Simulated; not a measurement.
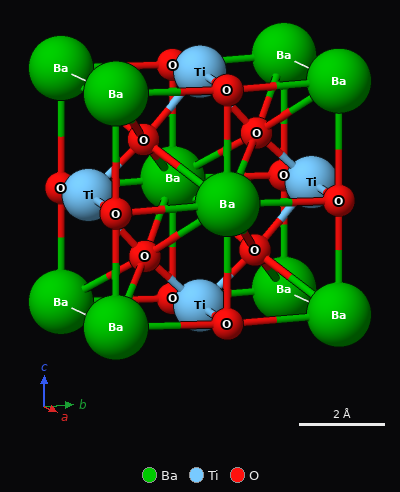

*The structure as given in the input (ball-and-stick view of the cell 2 times as large as that of the calculation, set on its symmetry axes, seen slightly off an axis).*

Run report: BaTiO3, geometry relaxation (part 1 of 2)

- system: BaTiO3 (5 atoms in the cell)
- method: DFT, PBE, plane waves, PAW, no spin polarisation

The structure derives from an entry of the Crystallography Open Database.

## Input
```yaml
crystal:
  lattice:
    - [3.9076576853, 0.0, 0.0]
    - [0.0, 2.7884685802, 2.7961807406]
    - [0.0, -2.7884685802, 2.7961807406]
  atoms:
    - { symbol: Ba, position: [0.0, 0.0052931143, 0.0052931143] }
    - { symbol: Ti, position: [0.5, 0.5171350125, 0.5171350125] }
    - { symbol: O, position: [0.0, 0.4923993204, 0.4923993204] }
    - { symbol: O, position: [0.5, 0.494037675, 0.9873548777] }
    - { symbol: O, position: [0.5, 0.9873548777, 0.494037675] }
basis:
  ecutwfc: "350 eV"
kpoints:
  mp_grid: { grid: [8, 8, 8] }
hamiltonian:
  xc: pbe
scf:
  occupations: { method: gaussian, width: 0.02 }
  n_extra_bands: 8
output:
  forces: true
  eigenvalues: true
  stress: true
relax:
  adjacent_minimum: "off"
  f_tol: 0.01
  max_steps: 30
  cell: { stress_tol: 0.1, fix: [volume] }
```

Machine: 1 thread of Intel Xeon (Granite Rapids), 192 GiB of memory available, shared host.

Launched with:
```bash
dft run input.yaml --threads 1 --pin off --max-ram 2560MiB --backend cpu --events-out ev --progress --plain --runs-dir out
```

## Log
```
Warning: basis.ecutwfc = 350 eV is below the records' recommended 420 eV, and the density's cutoff is lower with it unless basis.ecutrho_ratio is high enough to keep the records' density cutoff: compare with a run at a higher cutoff
The last accepted step is kept in [file] (removed where the run ends without a failure and the disk answers)
scf.n_extra_bands = 8 over 20 filled bands (N_el = 40.0): the run solves 28 bands
Engine: dft, x86_64-unknown-linux-gnu
Pseudopotentials: kind: paw
Pseudopotential: Ba, paw, valence charge 10, recommended cutoff 420 eV (normal), Ba.paw
Pseudopotential: Ti, paw, valence charge 12, recommended cutoff 420 eV (normal), Ti.paw
Pseudopotential: O, paw, valence charge 6, recommended cutoff 420 eV (normal), O.paw
Functional definition: PBE
  parameter kappa = 0.804
  parameter beta = 0.06672455060314922
  exchange = pbe_x(kappa = kappa, mu = beta*pi^2/3)
  correlation = pbe_c(beta = beta)
Crystal: 5 atoms, lattice volume = 60.936 Å³
Basis set: ecut = 350 eV, 907 PW (Γ), exchange–correlation on 48×50×50 points (8 copies of the dense FFT grid, shifted against one another)
Bands: 28, of which v1, the nominal top of the filled ones, is band 20 counted from 1 (19 counted from 0)
Symmetry: 4 space group operations
Space group: Amm2 (ITA 38), of the structure as read, at distance tolerance 3.9e-5 Å
k-points: 105 of 512 (time reversal used)
Non-local potential: Ba, projectors of the file, l = 0: 3, l = 1: 2, l = 2: 2, l = 3: 2
Non-local potential: Ti, projectors of the file, l = 0: 3, l = 1: 2, l = 2: 3, l = 3: 1
Non-local potential: O, projectors of the file, l = 0: 2, l = 1: 2, l = 2: 1
PAW form: soft (Blöchl's): semilocal exchange-correlation on the pseudo side does not see the compensation charge
PAW one-centre angular grid: Ba, 194 points (default); XC on 64 Gauss nodes
PAW one-centre angular grid: Ti, 590 points (default); XC on 64 Gauss nodes
PAW one-centre angular grid: O, 110 points (default); XC on 64 Gauss nodes
Initial density: superposition of atomic densities (neutral atoms: chi_scale 0, normalization atom), corrected by the library's trained network
Initial wavefunctions: pseudopotential atomic-orbital guess
Functional: x = pbe(κ = 0.804, μ = 0.2195149727645171), c = pbe(β = 0.06672455060314922)
SCF iter   1: F=—  HF=-10159.138467 eV  |F-HF|=—  |Δ(HF+E_count)|=         —  Δρ=5.69e-3  dr2=5.18e-3  ethr=1.77e-3  ⟨swp⟩=6.8  Hψ=15168  notcnv=0  defer=1
preconditioner: auto → Resta (q_TF=auto, 2.543 Å⁻¹)  ε∞=4.9  [insulator: Δε(μ)=2.157 eV  Ē_g=13.630 eV  σ=0.020 eV  W_gap=1.00  n_scr=18 (ndim 8)  ℏωp=26.9 eV  f_vac=0.000  D(μ)=0.00/eV (n_scr^D=0)  ε∞_Penn≈4.9]
SCF iter   2: F=—  HF=-10159.139856 eV  |F-HF|=—  |Δ(HF+E_count)|=   1.39e-3  Δρ=2.61e-3  dr2=1.09e-3  ethr=1.30e-5  ⟨swp⟩=2.3  Hψ=5292  notcnv=0  defer=327
SCF iter   3: F=—  HF=-10159.140699 eV  |F-HF|=—  |Δ(HF+E_count)|=   8.43e-4  Δρ=4.33e-4  dr2=7.33e-5  ethr=2.74e-6  ⟨swp⟩=2.5  Hψ=4368  notcnv=0  defer=327
SCF iter   4: F=—  HF=-10159.140806 eV  |F-HF|=—  |Δ(HF+E_count)|=   1.07e-4  Δρ=7.56e-5  dr2=2.21e-6  ethr=1.83e-7  ⟨swp⟩=2.5  Hψ=4541  notcnv=0  defer=327
SCF iter   5: F=—  HF=-10159.140806 eV  |F-HF|=—  |Δ(HF+E_count)|=   1.04e-7  Δρ=1.62e-5  dr2=1.96e-7  ethr=5.52e-9  ⟨swp⟩=2.1  Hψ=4023  notcnv=0  defer=327
SCF iter   6: F=-10159.140806 eV  HF=-10159.140806 eV  |F-HF|=1.34e-9  |Δ(HF+E_count)|=   5.09e-8  Δρ=3.94e-6  dr2=7.71e-9  ethr=2.50e-10  ⟨swp⟩=9.0  Hψ=14144  notcnv=0
SCF 1 converged in 6 iterations: F = -10159.140806 eV  dr2 = 7.71e-9
  greatest PAW one-centre occupation: 0.999 electrons in one spin orbital (limit 2), on the Ti atom at site 1 (counted from 0), in its partial waves of l = 0
relax step   1: F+E_penalty+E_count = -10159.14080569 eV  Δ(F+E_penalty+E_count) = +0.000e0 eV  max|allowed force component| = 2.255e-1 eV/Å  Δτ_max = 0.0000 Å  P = +13.850 GPa  Ω = 60.936 Å³  fix = [volume]  reactions: volume +13.850 GPa  (6 SCF iters, dr2 threshold 1.00e-7 eV, accepted)
Initial density: handed on by an earlier stage of this run
Initial wavefunctions: those handed on with the density
iter 1 solved again at ethr=1.65e-6 eV; its pass at ethr=3.10e-3 eV (dr2=6.58e-4 eV) is discarded
SCF iter   1: F=—  HF=-10159.142013 eV  |F-HF|=—  |Δ(HF+E_count)|=         —  Δρ=9.63e-4  dr2=6.82e-4  ethr=1.65e-6  ⟨swp⟩=2.2  Hψ=14122  notcnv=0
preconditioner: auto → Resta (q_TF=auto, 2.543 Å⁻¹)  ε∞=4.9  [insulator: Δε(μ)=2.177 eV  Ē_g=13.637 eV  σ=0.020 eV  W_gap=1.00  n_scr=18 (ndim 8)  ℏωp=26.9 eV  f_vac=0.000  D(μ)=0.00/eV (n_scr^D=0)  ε∞_Penn≈4.9]
SCF iter   2: F=—  HF=-10159.141865 eV  |F-HF|=—  |Δ(HF+E_count)|=   1.48e-4  Δρ=5.11e-4  dr2=2.07e-4  ethr=1.65e-6  ⟨swp⟩=1.1  Hψ=2961  notcnv=0
SCF iter   3: F=—  HF=-10159.141848 eV  |F-HF|=—  |Δ(HF+E_count)|=   1.67e-5  Δρ=8.26e-5  dr2=4.31e-6  ethr=5.18e-7  ⟨swp⟩=2.0  Hψ=4134  notcnv=0
iter 4 did not close the SCF: its close was put off for the readings that it lacked (scf_convergence_deferred on its scf_iter line)
SCF iter   4: F=-10159.141849 eV  HF=-10159.141849 eV  |F-HF|=1.03e-7  |Δ(HF+E_count)|=   3.16e-7  Δρ=1.98e-5  dr2=1.54e-7  ethr=1.08e-8  ⟨swp⟩=2.6  Hψ=4757  notcnv=0
iter 5 did not close the SCF: its close was put off for the readings that it lacked (scf_convergence_deferred on its scf_iter line)
SCF iter   5: F=-10159.141849 eV  HF=-10159.141849 eV  |F-HF|=5.86e-9  |Δ(HF+E_count)|=   1.30e-7  Δρ=3.69e-6  dr2=5.22e-9  ethr=3.84e-10  ⟨swp⟩=2.3  Hψ=4672  notcnv=0
SCF iter   6: F=-10159.141849 eV  HF=-10159.141849 eV  |F-HF|=5.28e-11  |Δ(HF+E_count)|=   7.27e-9  Δρ=7.66e-7  dr2=2.22e-10  ethr=1.31e-11  ⟨swp⟩=2.4  Hψ=9320  notcnv=0
SCF 2 converged in 6 iterations: F = -10159.141849 eV  dr2 = 2.22e-10
relax step   2: F+E_penalty+E_count = -10159.14184879 eV  Δ(F+E_penalty+E_count) = -1.043e-3 eV  max|allowed force component| = 2.783e-1 eV/Å  Δτ_max = 0.0113 Å  P = +13.646 GPa  Ω = 60.936 Å³  energy of the carried Pulay correction = +7.970e-14 eV  fix = [volume]  reactions: volume +13.646 GPa  (6 SCF iters, dr2 threshold 5.00e-7 eV, accepted)
Basis set: ecut = 350 eV, 915 PW (Γ), exchange–correlation on 48×50×50 points (8 copies of the dense FFT grid, shifted against one another)
iter 1 solved again at ethr=9.84e-7 eV; its pass at ethr=3.10e-3 eV (dr2=3.94e-4 eV) is discarded
SCF iter   1: F=—  HF=-10159.143557 eV  |F-HF|=—  |Δ(HF+E_count)|=         —  Δρ=6.90e-4  dr2=4.06e-4  ethr=9.84e-7  ⟨swp⟩=2.2  Hψ=13034  notcnv=0
preconditioner: auto → Resta (q_TF=auto, 2.543 Å⁻¹)  ε∞=4.9  [insulator: Δε(μ)=2.162 eV  Ē_g=13.630 eV  σ=0.020 eV  W_gap=1.00  n_scr=18 (ndim 8)  ℏωp=26.9 eV  f_vac=0.000  D(μ)=0.00/eV (n_scr^D=0)  ε∞_Penn≈4.9]
SCF iter   2: F=—  HF=-10159.143542 eV  |F-HF|=—  |Δ(HF+E_count)|=   1.55e-5  Δρ=3.66e-4  dr2=1.26e-4  ethr=9.84e-7  ⟨swp⟩=1.6  Hψ=3637  notcnv=0
SCF iter   3: F=—  HF=-10159.143504 eV  |F-HF|=—  |Δ(HF+E_count)|=   3.75e-5  Δρ=4.30e-5  dr2=8.74e-7  ethr=3.16e-7  ⟨swp⟩=2.0  Hψ=3962  notcnv=0
iter 4 did not close the SCF: its close was put off for the readings that it lacked (scf_convergence_deferred on its scf_iter line)
SCF iter   4: F=-10159.143505 eV  HF=-10159.143505 eV  |F-HF|=3.38e-9  |Δ(HF+E_count)|=   9.90e-8  Δρ=1.38e-5  dr2=8.61e-8  ethr=2.18e-9  ⟨swp⟩=2.0  Hψ=4894  notcnv=0
iter 5 did not close the SCF: its close was put off for the readings that it lacked (scf_convergence_deferred on its scf_iter line)
SCF iter   5: F=-10159.143505 eV  HF=-10159.143505 eV  |F-HF|=2.57e-9  |Δ(HF+E_count)|=   2.15e-8  Δρ=3.18e-6  dr2=4.45e-9  ethr=2.15e-10  ⟨swp⟩=2.5  Hψ=4760  notcnv=0
SCF iter   6: F=-10159.143505 eV  HF=-10159.143505 eV  |F-HF|=1.60e-10  |Δ(HF+E_count)|=   3.47e-9  Δρ=6.15e-7  dr2=1.56e-10  ethr=1.11e-11  ⟨swp⟩=2.0  Hψ=8033  notcnv=0
SCF 3 converged in 6 iterations: F = -10159.143505 eV  dr2 = 1.56e-10
relax step   3: F+E_penalty+E_count = -10159.14350458 eV  Δ(F+E_penalty+E_count) = -1.656e-3 eV  max|allowed force component| = 2.211e-1 eV/Å  Δτ_max = 0.0045 Å  P = +13.496 GPa  Ω = 60.936 Å³  fix = [volume]  reactions: volume +13.496 GPa  (6 SCF iters, dr2 threshold 5.00e-7 eV, accepted)
Basis set: ecut = 350 eV, 911 PW (Γ), exchange–correlation on 48×50×50 points (8 copies of the dense FFT grid, shifted against one another)
iter 1 solved again at ethr=1.34e-4 eV; its pass at ethr=3.10e-3 eV (dr2=5.36e-2 eV) is discarded
SCF iter   1: F=—  HF=-10159.160210 eV  |F-HF|=—  |Δ(HF+E_count)|=         —  Δρ=1.04e-2  dr2=5.39e-2  ethr=1.34e-4  ⟨swp⟩=1.2  Hψ=15891  notcnv=0
preconditioner: auto → Resta (q_TF=auto, 2.543 Å⁻¹)  ε∞=4.9  [insulator: Δε(μ)=1.971 eV  Ē_g=13.578 eV  σ=0.020 eV  W_gap=1.00  n_scr=18 (ndim 8)  ℏωp=26.9 eV  f_vac=0.000  D(μ)=0.00/eV (n_scr^D=0)  ε∞_Penn≈4.9]
SCF iter   2: F=—  HF=-10159.148679 eV  |F-HF|=—  |Δ(HF+E_count)|=   1.15e-2  Δρ=5.57e-3  dr2=1.61e-2  ethr=1.34e-4  ⟨swp⟩=2.0  Hψ=3641  notcnv=0
SCF iter   3: F=—  HF=-10159.144471 eV  |F-HF|=—  |Δ(HF+E_count)|=   4.21e-3  Δρ=5.39e-4  dr2=1.21e-4  ethr=4.02e-5  ⟨swp⟩=2.4  Hψ=4747  notcnv=0
SCF iter   4: F=—  HF=-10159.144764 eV  |F-HF|=—  |Δ(HF+E_count)|=   2.93e-4  Δρ=1.48e-4  dr2=8.32e-6  ethr=3.02e-7  ⟨swp⟩=2.0  Hψ=4983  notcnv=0
iter 5 did not close the SCF: its close was put off for the readings that it lacked (scf_convergence_deferred on its scf_iter line)
SCF iter   5: F=-10159.144765 eV  HF=-10159.144765 eV  |F-HF|=1.19e-7  |Δ(HF+E_count)|=   1.25e-6  Δρ=3.18e-5  dr2=4.34e-7  ethr=2.08e-8  ⟨swp⟩=2.1  Hψ=4123  notcnv=0
SCF iter   6: F=-10159.144766 eV  HF=-10159.144766 eV  |F-HF|=2.52e-9  |Δ(HF+E_count)|=   2.21e-7  Δρ=6.35e-6  dr2=1.58e-8  ethr=1.09e-9  ⟨swp⟩=3.8  Hψ=12121  notcnv=0
SCF 4 converged in 6 iterations: F = -10159.144766 eV  dr2 = 1.58e-8
relax step   4: F+E_penalty+E_count = -10159.14476559 eV  Δ(F+E_penalty+E_count) = -1.261e-3 eV  max|allowed force component| = 2.244e-2 eV/Å  Δτ_max = 0.0848 Å  P = +11.995 GPa  Ω = 60.936 Å³  energy of the carried Pulay correction = +8.302e-16 eV  fix = [volume]  reactions: volume +11.995 GPa  (6 SCF iters, dr2 threshold 5.00e-7 eV, accepted)
iter 1 solved again at ethr=3.78e-5 eV; its pass at ethr=3.10e-3 eV (dr2=1.51e-2 eV) is discarded
SCF iter   1: F=—  HF=-10159.152492 eV  |F-HF|=—  |Δ(HF+E_count)|=         —  Δρ=5.57e-3  dr2=1.51e-2  ethr=3.78e-5  ⟨swp⟩=2.1  Hψ=15651  notcnv=0
preconditioner: auto → Resta (q_TF=auto, 2.543 Å⁻¹)  ε∞=4.9  [insulator: Δε(μ)=1.977 eV  Ē_g=13.547 eV  σ=0.020 eV  W_gap=1.00  n_scr=18 (ndim 8)  ℏωp=26.9 eV  f_vac=0.000  D(μ)=0.00/eV (n_scr^D=0)  ε∞_Penn≈4.9]
SCF iter   2: F=—  HF=-10159.149220 eV  |F-HF|=—  |Δ(HF+E_count)|=   3.27e-3  Δρ=2.99e-3  dr2=4.52e-3  ethr=3.77e-5  ⟨swp⟩=2.0  Hψ=3615  notcnv=0
SCF iter   3: F=—  HF=-10159.148041 eV  |F-HF|=—  |Δ(HF+E_count)|=   1.18e-3  Δρ=3.03e-4  dr2=3.56e-5  ethr=1.13e-5  ⟨swp⟩=2.0  Hψ=4598  notcnv=0
SCF iter   4: F=—  HF=-10159.148270 eV  |F-HF|=—  |Δ(HF+E_count)|=   2.29e-4  Δρ=8.20e-5  dr2=2.14e-6  ethr=8.90e-8  ⟨swp⟩=2.0  Hψ=4916  notcnv=0
iter 5 did not close the SCF: its close was put off for the readings that it lacked (scf_convergence_deferred on its scf_iter line)
SCF iter   5: F=-10159.148271 eV  HF=-10159.148271 eV  |F-HF|=5.92e-8  |Δ(HF+E_count)|=   7.30e-7  Δρ=1.81e-5  dr2=1.28e-7  ethr=5.36e-9  ⟨swp⟩=2.3  Hψ=4468  notcnv=0
SCF iter   6: F=-10159.148271 eV  HF=-10159.148271 eV  |F-HF|=2.58e-10  |Δ(HF+E_count)|=   8.84e-8  Δρ=3.40e-6  dr2=3.69e-9  ethr=3.19e-10  ⟨swp⟩=2.7  Hψ=9883  notcnv=0
SCF 5 converged in 6 iterations: F = -10159.148271 eV  dr2 = 3.69e-9
relax step   5: F+E_penalty+E_count = -10159.14827098 eV  Δ(F+E_penalty+E_count) = -3.505e-3 eV  max|allowed force component| = 7.707e-3 eV/Å  Δτ_max = 0.0457 Å  P = +12.552 GPa  Ω = 60.936 Å³  energy of the carried Pulay correction = +8.302e-16 eV  fix = [volume]  reactions: volume +12.552 GPa  (6 SCF iters, dr2 threshold 5.00e-7 eV, accepted)
iter 1 solved again at ethr=3.08e-8 eV; its pass at ethr=3.10e-3 eV (dr2=1.23e-5 eV) is discarded
SCF iter   1: F=—  HF=-10159.148103 eV  |F-HF|=—  |Δ(HF+E_count)|=         —  Δρ=1.63e-4  dr2=1.29e-5  ethr=3.08e-8  ⟨swp⟩=2.0  Hψ=14899  notcnv=0
preconditioner: auto → Resta (q_TF=auto, 2.543 Å⁻¹)  ε∞=4.9  [insulator: Δε(μ)=2.012 eV  Ē_g=13.567 eV  σ=0.020 eV  W_gap=1.00  n_scr=18 (ndim 8)  ℏωp=26.9 eV  f_vac=0.000  D(μ)=0.00/eV (n_scr^D=0)  ε∞_Penn≈4.9]
SCF iter   2: F=—  HF=-10159.148318 eV  |F-HF|=—  |Δ(HF+E_count)|=   2.16e-4  Δρ=9.11e-5  dr2=3.58e-6  ethr=3.08e-8  ⟨swp⟩=2.0  Hψ=4859  notcnv=0
SCF iter   3: F=—  HF=-10159.148318 eV  |F-HF|=—  |Δ(HF+E_count)|=   6.87e-7  Δρ=1.97e-5  dr2=1.87e-7  ethr=8.94e-9  ⟨swp⟩=2.2  Hψ=4195  notcnv=0
iter 4 did not close the SCF: its close was put off for the readings that it lacked (scf_convergence_deferred on its scf_iter line)
SCF iter   4: F=-10159.148318 eV  HF=-10159.148318 eV  |F-HF|=3.15e-9  |Δ(HF+E_count)|=   6.07e-9  Δρ=8.84e-6  dr2=2.72e-8  ethr=4.67e-10  ⟨swp⟩=1.9  Hψ=4005  notcnv=0
iter 5 did not close the SCF: its close was put off for the readings that it lacked (scf_convergence_deferred on its scf_iter line)
SCF iter   5: F=-10159.148318 eV  HF=-10159.148318 eV  |F-HF|=6.13e-10  |Δ(HF+E_count)|=   4.94e-9  Δρ=1.83e-6  dr2=1.64e-9  ethr=6.81e-11  ⟨swp⟩=2.4  Hψ=4550  notcnv=0
SCF iter   6: F=-10159.148318 eV  HF=-10159.148318 eV  |F-HF|=9.09e-12  |Δ(HF+E_count)|=  1.56e-10  Δρ=3.11e-7  dr2=6.48e-11  ethr=4.11e-12  ⟨swp⟩=1.7  Hψ=7996  notcnv=0
SCF 6 converged in 6 iterations: F = -10159.148318 eV  dr2 = 6.48e-11
relax step   6: F+E_penalty+E_count = -10159.14831762 eV  Δ(F+E_penalty+E_count) = -4.664e-5 eV  max|allowed force component| = 4.373e-4 eV/Å  Δτ_max = 0.0014 Å  P = +12.570 GPa  Ω = 60.936 Å³  energy of the carried Pulay correction = -1.245e-15 eV  fix = [volume]  reactions: volume +12.570 GPa  (6 SCF iters, dr2 threshold 1.17e-7 eV, accepted)
Initial wavefunctions: pseudopotential atomic-orbital guess (no wavefunctions were taken with the density)
iter 1 solved again at ethr=2.99e-8 eV; its pass at ethr=3.10e-3 eV (dr2=1.20e-5 eV) is discarded
SCF iter   1: F=—  HF=-10159.147956 eV  |F-HF|=—  |Δ(HF+E_count)|=         —  Δρ=1.39e-4  dr2=1.46e-6  ethr=2.99e-8  ⟨swp⟩=3.1  Hψ=23998  notcnv=0
preconditioner: auto → Resta (q_TF=auto, 2.543 Å⁻¹)  ε∞=4.9  [insulator: Δε(μ)=2.013 eV  Ē_g=13.568 eV  σ=0.020 eV  W_gap=1.00  n_scr=18 (ndim 8)  ℏωp=26.9 eV  f_vac=0.000  D(μ)=0.00/eV (n_scr^D=0)  ε∞_Penn≈4.9]
SCF iter   2: F=—  HF=-10159.148198 eV  |F-HF|=—  |Δ(HF+E_count)|=   2.42e-4  Δρ=7.81e-5  dr2=5.51e-7  ethr=3.66e-9  ⟨swp⟩=2.0  Hψ=5040  notcnv=0
SCF iter   3: F=—  HF=-10159.148205 eV  |F-HF|=—  |Δ(HF+E_count)|=   7.23e-6  Δρ=2.58e-5  dr2=7.23e-8  ethr=1.38e-9  ⟨swp⟩=2.5  Hψ=4669  notcnv=0
SCF iter   4: F=—  HF=-10159.148206 eV  |F-HF|=—  |Δ(HF+E_count)|=   7.72e-7  Δρ=1.38e-6  dr2=2.17e-9  ethr=1.81e-10  ⟨swp⟩=2.4  Hψ=4719  notcnv=0
SCF iter   5: F=—  HF=-10159.148206 eV  |F-HF|=—  |Δ(HF+E_count)|=  2.73e-10  Δρ=6.04e-7  dr2=2.00e-10  ethr=5.42e-12  ⟨swp⟩=2.5  Hψ=4748  notcnv=0
SCF iter   6: F=-10159.148206 eV  HF=-10159.148206 eV  |F-HF|=0.00e0  |Δ(HF+E_count)|=  2.73e-11  Δρ=2.25e-7  dr2=1.77e-11  ethr=1.00e-12  ⟨swp⟩=4.1  Hψ=9651  notcnv=0
SCF 7 converged in 6 iterations: F = -10159.148206 eV  dr2 = 1.77e-11
```

Run time: the run behind this (5 atoms in its input) needed 66 s on one thread of Intel Xeon 6975P-C (Granite Rapids). The machine was shared, so the time is rough. The program was a development build.
